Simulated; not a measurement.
# Charge state −1 of Sb_Br in ThBr4 (I4_1/amd), part 2 of 2

One charge state (−1) of a substitutional impurity in ThBr4 (I4_1/amd), run in a cell of 40 host atoms with 1 Br taken out and 1 Sb put in.

Plane-wave PAW DFT, PBEsol; relaxation and single points of a defect supercell at fixed charge in a uniform background.

So far: The structure; Relaxing the atoms, PBEsol.

### Step 2. Relaxing the atoms, PBEsol (continued)

Level of this step: plane-wave PAW DFT, PBEsol; relaxation of all atoms of a defect supercell at fixed charge in a uniform background.

The steps of the relaxation:

```tsv
step	energy less that of the first step (eV)	largest force component (eV/Å)
1	0.0000	1.0177
2	-0.2942	0.8579
3	-0.4210	0.3632
4	-0.4632	0.1142
5	-0.4676	0.0239
6	-0.4679	0.0183
```

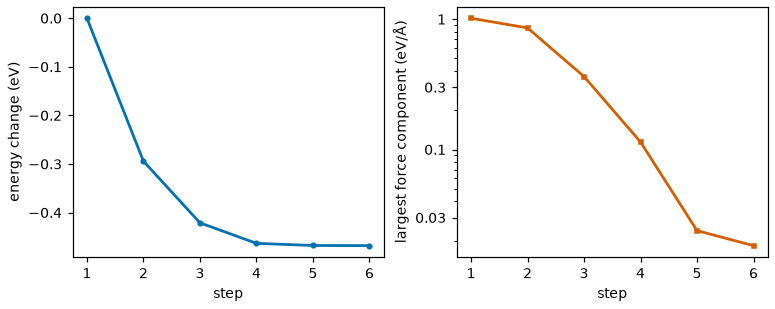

Energy and largest force along the relaxation.

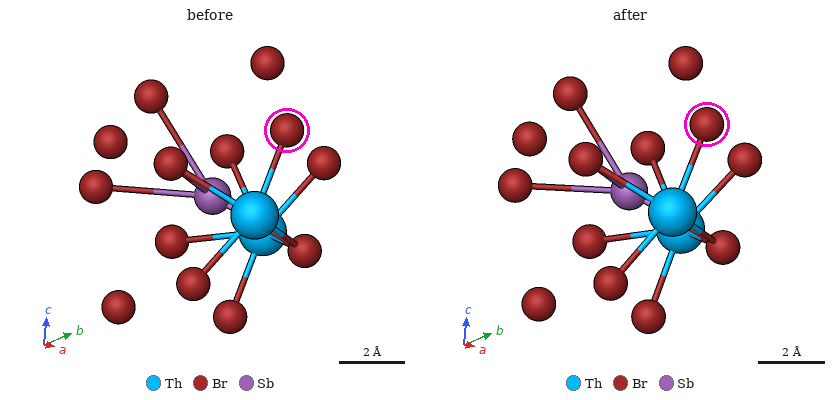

Before and after: the atoms that start within 5 Å of the centre. Br39, which moves most, is ringed if it is among them. Bonds to atoms that aren't drawn are left out.

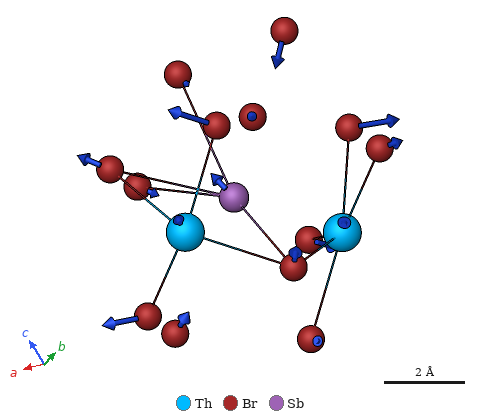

Displacements in the relaxation from the typed sites near the centre, exaggerated, the mean shift taken out; the longest in the cell stands for 0.24 Å. Bonds to atoms that aren't drawn are left out.

The atoms that moved most (Å, from the sites as typed, ahead of the random displacement, the mean shift of all atoms taken out):

```tsv
atom	dx	dy	dz	length
Br39	0.052	0.225	0.068	0.241
Br13	0.044	-0.198	-0.078	0.217
Br16	-0.049	0.170	0.060	0.187
Br12	0.179	0.016	0.027	0.182
Br38	-0.043	-0.138	-0.077	0.163
Br10	-0.137	0.017	0.022	0.140
Br26	-0.136	-0.008	0.025	0.138
Br36	-0.016	0.101	-0.081	0.130
```

Final coordinates:

```xyz
40
Lattice="0.0000 8.8967 7.9510 8.8967 0.0000 7.9510 8.8967 8.8967 0.0000" Properties=species:S:1:pos:R:3 pbc="T T T"
Th   13.3357    8.8985    5.9734
Th    8.8931    4.4587    9.9555
Th    4.4492    8.8942    5.9708
Th    8.8967   13.3590    9.8693
Th   -0.0060    0.0297    0.0205
Th    4.4517    4.4593    3.9902
Th    8.8929    8.8762    7.8601
Th   13.3307   13.3607   11.9464
Br    8.9183    2.8121    7.3840
Br    4.3074    7.2660    3.4010
Sb    8.9194   11.7722    7.2769
Br   13.5208   16.1622   11.3570
Br   10.5840    8.6982    5.2889
Br    6.1005    4.3743    9.3595
Br   10.5382    8.9876   13.3297
Br    6.0425   13.5151    9.4018
Br    7.2259    4.3277    4.5951
Br   11.7161    8.8268    8.4993
Br   16.1471   13.2911   12.5492
Br    2.7979    8.8618    8.5614
Br   13.3424    6.0848    6.5607
Br    8.9143   10.5585    2.6191
Br    4.4813    6.0817    6.5564
Br    8.9167   10.5271   10.4202
Br    8.8673    7.2790    2.5425
Br   13.2055   11.6900    6.5782
Br    8.8801    7.2251   10.5567
Br    4.5421   11.6883    6.5799
Br   14.9850    8.9128    8.5618
Br    1.6367    4.4286    4.5912
Br    6.0690    8.8569    8.4976
Br   10.5546   13.2766   12.5485
Br    4.4343    1.6603    3.3818
Br    8.8634    6.0301    7.3605
Br   13.3060   10.5608   11.3348
Br    8.8774   15.0924    7.2731
Br   11.6861    4.4223    9.3581
Br    7.2030    8.7587    5.2896
Br   11.7467   13.5696    9.4101
Br    7.2463    9.0203   13.3349
```

The largest force component ends at 0.0183 eV/Å, within the tolerance of 0.02 eV/Å. The energy fell by 0.47 eV, counted from the randomly displaced start.

Neighbours of Sb11 at the end:

```tsv
atom	distance (Å)
Th7	2.954
Th4	3.040
Br36	3.320
Br24	3.381
Br30	3.497
Br19	3.503
Br39	3.972
Br16	3.979
Br38	3.997
Br13	4.021
```

### Step 3. Levels and charges at this geometry

This run also reports how far each state near the gap is spread, and the spin density at the nuclei.

Contents of qm1_M1.point/input.yaml:

```yaml
crystal:
  checkpoint: "../qm1_M1.relax.run"
  host: checkpoint
total_charge: -1
basis:
  ecutwfc: 420
  xc_grid: 2
hamiltonian:
  xc: pbesol
kpoints:
  mp_grid: { grid: [1, 1, 1], shift: [0.25, 0.25, 0.25] }
magnetization:
  spin_polarized: true
  initial_magnetization: 1
  spin_locking: { lock_magnetization: hard }
scf:
  occupations: { method: fixed }
  max_iter: 60
output:
  forces: true
  eigenvalues: true
  charged_corrections:
    epsilon: [4.86, 4.86, 4.38]
    static_epsilon: [12.44, 12.44, 7.43]
    defect_position: [0.620135, 0.305258, 0.694742]
  eigenstates: { localisation: true }
  populations: true
  efg: {}
  band_densities: [{ bands: [v1, v1] }, { bands: [c1, c1] }]
  write_density: true
  write_potential: true
  volumetric_format: npy
checkpoint:
  read: "../qm1_M1.relax.run"
  write: "../qm1_M1.point.run"
  compress: false
  write_wavefunctions: false
  write_every: 100000
```

On the command line:

```console
> dft run input.yaml --threads 4 --pin off --max-ram 7536MiB --backend cpu --events-out ev --progress --plain --runs-dir out
```

Numbers of over 12 decimals in the logs are rounded to 6 here.

Output:

```text
[...]
crystal.checkpoint: the structure is that of <dir>, a `relax` run, at its step 6: its result, under pbesol at a charge of -1 e; 40 atoms read, 0 with a starting moment; crystal.structure_sha256 for this input is
Th: projections on atomic orbitals take those of the free atom [Xe 4f14 5d10] 5f0 6s2 6p6 6d2 7s2, of charge +0.00 (hamiltonian.pseudopotentials.projection_atoms); [...]
Sb, Th: output.efg is read without spin–orbit coupling, which moves field gradients at and beside such atoms by some per cent and up to a factor of two; PAW files take it under magnetization.noncollinear and magnetization.spin_orbit
[...]
Crystal: 40 atoms, lattice volume = 1258.656 Å³
Basis set: ecut = 420 eV, 24547 PW (Γ), exchange–correlation on 160×160×180 points (8 copies of the dense FFT grid, shifted against one another)
Bands: 205, of which v1, the nominal top of the filled ones, is band 165 counted from 1 (164 counted from 0)
Symmetry: 1 space group operations
[...]
k-points: 1
[...]
Stability of the state it starts from, as read at its close in the collinear treatment: not read negative (Ritz values of 1 − χ₀K, real part plus size of imaginary part, from 1.0 to 1.1, by its mixing steps under no symmetry); [...]
Starting moments: Σ|m| = 1 μB on 40 of 40 sites; this step starts from the density that it was given
[...]
SCF iter   1: F=—  HF=-195746.184295 eV  |F-HF|=—  |Δ(HF+E_count)|=         —  Δρ=4.28e-7 (↑4.28e-7 ↓4.26e-7)  dr2=2.07e-8  dr2_m=5.46e-11  M=1.000 μB ∫|m|=1.087 μB  β_m=0.30  ethr=1.99e-11  ⟨swp⟩=3.5  Hψ=1053  notcnv=0
[...]
SCF iter   2: F=-195746.184295 eV  HF=-195746.184295 eV  |F-HF|=4.02e-9  |Δ(HF+E_count)|=   1.05e-9  Δρ=2.91e-7 (↑2.90e-7 ↓2.91e-7)  dr2=8.73e-9  dr2_m=3.35e-11  M=1.000 μB ∫|m|=1.087 μB  ethr=6.29e-12  ⟨swp⟩=12.0  Hψ=2443  notcnv=0
SCF 1 converged in 2 iterations: F = -195746.184295 eV  dr2 = 8.73e-9
[...]
SCF converged after 2 iterations
[...]
Magnetization: 1.0000 μB (165.0000 up, 164.0000 down)
Absolute magnetization: 1.0920 μB (∫|ρ↑−ρ↓|, with the PAW one-centre terms)
[...]
Per-site moments (μB) at R_I (Å): [(0.000410409, 1.172570), (0.00506264, 1.167789), (0.000454207, 1.171510), [... 37 left out ...]
Free energy (F): -195746.184295 eV
[...]
Internal energy: -195746.184295 eV  (E = F + TS)
E sigma→0 (E₀):  -195746.184295 eV
Fermi energy:    6.518842 (↑ 6.373862, ↓ 6.518842) eV
[...]
--- Forces (eV/Å), atoms counted from 1 ---
  atom   1  Th     0.00795298    -0.00665788    -0.00023854
  atom   2  Th    -0.00029626    -0.00460385    -0.00041824
  [... 1 atom left out ...]
  atom   4  Th    -0.00092738     0.01829792     0.00295952
  [... 2 atoms left out ...]
  atom   7  Th    -0.01168111    -0.00297278    -0.00395750
  [... 3 atoms left out ...]
  atom  11  Sb     0.00561517     0.00423544     0.00047579
  [... 4 atoms left out ...]
  atom  16  Br     0.00138716    -0.00462194    -0.00179879
  [... 2 atoms left out ...]
  atom  19  Br     0.00109147     0.00320505    -0.00976261
  [... 4 atoms left out ...]
  atom  24  Br     0.00207563     0.00313343     0.00206130
  [... 5 atoms left out ...]
  atom  30  Br     0.00282010     0.00244016    -0.00053171
  [... 5 atoms left out ...]
  atom  36  Br    -0.00244707    -0.00777401     0.00083062
  [... 1 atom left out ...]
  atom  38  Br     0.01068959     0.00387209     0.00027450
  atom  39  Br     0.00115507    -0.00410056    -0.00212566
  [... 1 atom left out ...]
  max |Σ_I F_I| component: 2.24e-5 eV/Å
--- PAW observables at the nuclei: V_zz in 10²¹ V/m², potentials from the cell's mean, atoms counted from 1 ---
  [... 6 lines on atoms farther from the defect left out ...]
  atom   4  Th V_zz =   +17.374783   η = 0.8158   by run symmetry: allowed
            electrostatic potential = -20410.231952 V   contact ρ = 31035255.758075 e/Å³   contact ρ_s (e/Å³): all electrons -0.032424, valence +0.174585
  [... 4 lines on atoms farther from the defect left out ...]
  atom   7  Th V_zz =   +20.426743   η = 0.1955   by run symmetry: allowed
[...]
atom  11  Sb V_zz =   +48.715285   η = 0.5044   by run symmetry: allowed
[...]
atom  16  Br V_zz =   +12.988904   η = 0.1963   by run symmetry: allowed
[...]
atom  19  Br V_zz =   +10.194079   η = 0.9054   by run symmetry: allowed
[...]
atom  24  Br V_zz =   -11.059581   η = 0.7271   by run symmetry: allowed
[...]
atom  30  Br V_zz =   +10.219140   η = 0.8418   by run symmetry: allowed
[...]
atom  36  Br V_zz =   +12.101027   η = 0.2169   by run symmetry: allowed
[...]
atom  38  Br V_zz =   +11.475070   η = 0.3801   by run symmetry: allowed
[...]
atom  39  Br V_zz =   +12.959501   η = 0.2470   by run symmetry: allowed
[...]
F Makov-Payne    = n/a  (the rows are of the electrons' constant alone; dft place-levels tells what screens the charge)
[...]
--- Band table (eV) ---
[...]
--- Löwdin populations: 40 sites ---
  site symbol       q [e]    m [muB]
     0     Th     11.5885     0.0009
     1     Th     11.6033     0.0075
  [... 1 atom left out ...]
     3     Th     11.6765     0.0298
  [... 2 atoms left out ...]
     6     Th     11.7143     0.1635
  [... 3 atoms left out ...]
    10     Sb     15.1124     0.6133
  [... 4 atoms left out ...]
    15     Br      7.0875    -0.0002
  [... 2 atoms left out ...]
    18     Br      7.0824     0.0152
  [... 4 atoms left out ...]
    23     Br      7.0777     0.0615
  [... 5 atoms left out ...]
    29     Br      7.0760     0.0156
  [... 5 atoms left out ...]
    35     Br      7.0672     0.0148
  [... 1 atom left out ...]
    37     Br      7.0801     0.0017
    38     Br      7.0846    -0.0000
  [... 1 atom left out ...]
  spilling = 0.003279 (of n_electrons = 329.000000)
--- Band densities, each state counted as filled ---
  window                                       electrons  max residual (eV)  cut levels
  bands: [v1, v1]                    1.000000 + 1.000000             2.5e-5           0
  bands: [c1, c1]                    1.000000 + 1.000000             3.3e-5           0
```

Wall time 31 s (4 threads of Arm Neoverse V2, shared host); peak memory 2.8 GiB.

From eigenstates.tsv, first k-point; energies on the run's zero. The participation number counts the atoms that a state is spread over, of 40; bands count from 0.

```tsv
spin	band	energy (eV)	occupation	participation	largest share on	share
down	158	4.226	1.00	27.4	Br9	0.07
down	159	4.245	1.00	21.3	Br18	0.09
down	160	4.300	1.00	17.3	Br16	0.13
down	161	4.523	1.00	29.0	Br32	0.06
down	162	6.075	1.00	3.3	Sb11	0.52
down	163	6.519	1.00	3.1	Sb11	0.55
down	164	6.949	0.00	3.9	Sb11	0.47
down	165	7.700	0.00	9.5	Th1	0.16
down	166	7.759	0.00	7.5	Th3	0.23
down	167	7.770	0.00	8.4	Th6	0.17
down	168	7.782	0.00	8.0	Th1	0.17
up	159	4.243	1.00	21.2	Br18	0.09
up	160	4.298	1.00	17.2	Br16	0.13
up	161	4.518	1.00	28.8	Br32	0.06
up	162	5.928	1.00	3.3	Sb11	0.52
up	163	6.362	1.00	3.0	Sb11	0.56
up	164	6.374	1.00	3.5	Sb11	0.51
up	165	7.696	0.00	9.7	Th3	0.16
up	166	7.755	0.00	7.8	Th3	0.21
up	167	7.767	0.00	8.4	Th6	0.17
up	168	7.779	0.00	8.0	Th1	0.18
up	169	7.782	0.00	6.6	Th6	0.24
```

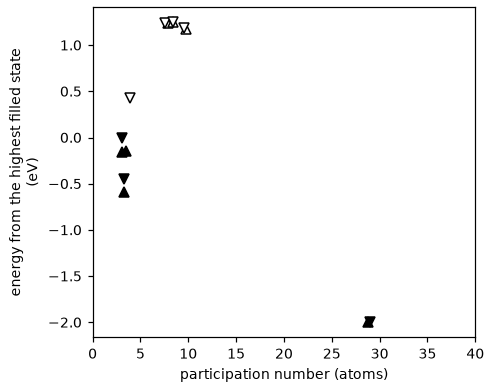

States next to the filling edge at the first k-point: energy against spread. Filled marks are occupied, open marks empty; triangles up and down are the spins.

Under PBEsol at one point at (¼, ¼, ¼), the highest filled state is spin down, spread over 3 of 40 atoms, and the lowest empty one, 0.43 eV above it, is spin down, spread over 4 of 40 atoms.

Valence electrons by atom (Löwdin), nearest atoms first, with the excess over far atoms of the same element, which can also hold differences between inequivalent host sites (the log counts sites from 0):

```tsv
atom	distance from the centre (Å)	electrons	excess
Sb11	0.11	15.112	-
Th7	2.87	11.714	0.115
Th4	3.01	11.676	0.077
Br24	3.28	7.078	-0.018
Br36	3.40	7.067	-0.029
Br19	3.59	7.082	-0.014
Br30	3.60	7.076	-0.020
Br16	3.95	7.088	-0.008
```

The largest moments in the atoms' spheres: Sb11 0.33, Th7 0.09, Br24 0.06, Th4 0.02, Br30 0.02, Br19 0.02 μB.

Contact couplings A = (2/3) μ0 ge μB gN μN ρs / (2S h), for each element's most abundant magnetic isotope:

```tsv
atom	isotope	distance from the centre (Å)	contact spin density (e/Å³)	A (MHz)
Sb11	121Sb	0.11	1.83	291.5
Br36	79Br	3.40	0.751	125.1
Br19	79Br	3.59	0.664	110.6
Br30	79Br	3.60	0.642	106.9
Th7	229Th	2.87	3.18	67.9
Br24	79Br	3.28	0.111	18.6
Br34	79Br	5.67	0.101	16.8
Th5	229Th	6.16	0.329	7.0
Br40	79Br	6.73	0.0395	6.6
Br15	79Br	6.70	0.0393	6.5
```

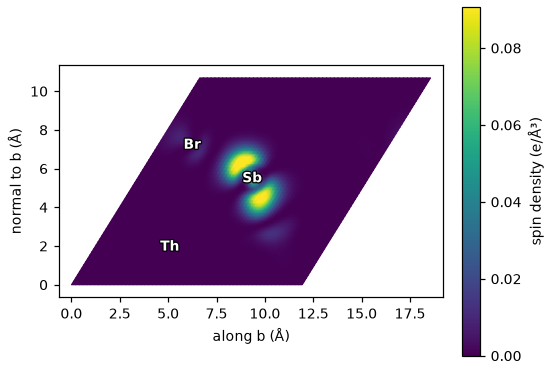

Spin density in the bc plane at fractional x = 0.620, through the centre, with atoms of Th and Sb and Br within 0.45 Å of it.

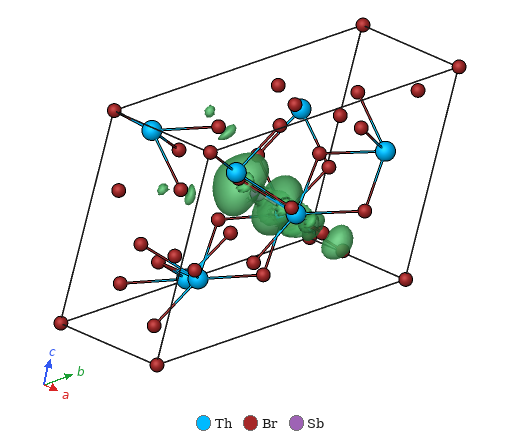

Surface of spin density = 0.008 e/Å³, which holds about 70 % of the integral of its size. Bonds to atoms that aren't drawn are left out.

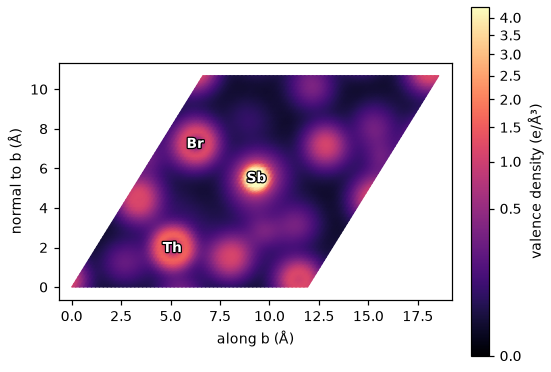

Valence density in the bc plane at fractional x = 0.620, through the centre, with atoms of Th and Sb and Br within 0.45 Å of it. It is the smooth field of the valence electrons, not physical close to the nuclei. The colour scale is stretched toward low values.

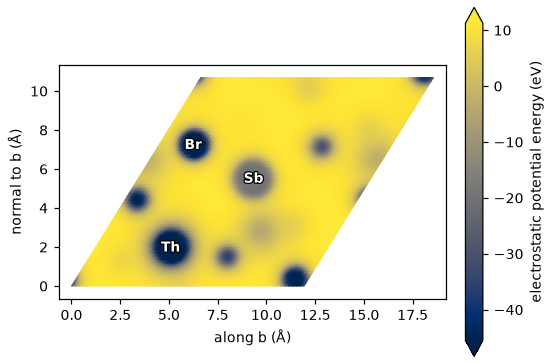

Electrostatic potential energy in the bc plane at fractional x = 0.620, through the centre, with atoms of Th and Sb and Br within 0.45 Å of it. With pseudopotentials it is smooth inside the atoms' cores, unlike the true potential.

From the caveats of place-levels on the PBEsol run of this state at one point at (¼, ¼, ¼), each cut to its opening words:

- charge −1 (1 μB): it parts from the run at its places by a charge that spreads by about 1.7 Å along one vector (1.7 Å or more is wide), by the spins about the atoms, where the [...]
- charge −1 (1 μB): its displacements don't fall off away from the defect: farther atoms stand 0.08 Å off the host's places

### Step 4. What came out

| Quantity | Value |
| --- | --- |
| charge | −1 |
| total moment | 1.00 μB, locked in the input |
| energy gained in the first finished relaxation of this state as set up | 0.47 eV, from the randomly displaced start |
| largest displacement from the ideal sites | 0.24 Å |
| neighbours of Sb11 | Th 2.95, Th 3.04, Br 3.32, Br 3.38, Br 3.50, Br 3.50 Å |
| correction by place-levels, image charge and alignment (PBEsol) | 0.05 eV |
| move of Sb11 off its site | 0.11 Å |
| highest filled state at the first k-point | spin down, spread over 3 of 40 atoms |
| lowest empty state at the first k-point | 0.43 eV above it, spin down, spread over 4 of 40 atoms |
| largest contact hyperfine coupling | 292 MHz (121Sb, Sb11) |

At charge −1 the cell relaxes by 0.47 eV from its start (a figure that depends in part on that start) in its first finished relaxation; after the last one (PBEsol) atoms stand up to 0.24 Å from the ideal sites; at the first k-point the highest filled state is spread over 3 of 40 atoms and the lowest empty one lies 0.43 eV above it. place-levels (PBEsol) holds charge −1 at 1 μB, and puts (0/−1) at 2.25 eV and (−1/−2) at 2.57 eV above the valence top, with a gap of 2.91 eV. The energy fell by 0.468 eV from the randomly displaced start; against the sites as typed, Br39 ends farthest off, by 0.24 Å, once the mean shift is taken out. Against a neutral run at the same places, place-levels reads the difference in charge as wide (1.74 Å where it is widest against the cell, wide from 1.71 Å); the carrier so read can be that of either run. What this leaves open: one k-point off the zone centre stands for the whole zone; PBEsol makes the gap too small and tends to spread out bound carriers; spin–orbit coupling, which can matter with heavy atoms, is left out.

[Logs are printed without paths, hosts, clocks, repeated set-up lines and the standing remarks that a program may print on its own settings, such as how far it seeks lower states.]

[Hosts, paths, dates, database ids (printed as entryN), source tags and the programs' standing remarks are cut or masked in the printed files.]

[A defect's name tells the site on which it was built; relaxed atoms can leave that site.]

[For some hosts the program warned that the k-mesh of the response run may be too coarse for force constants and the static dielectric constant; such warnings are not shown here.]
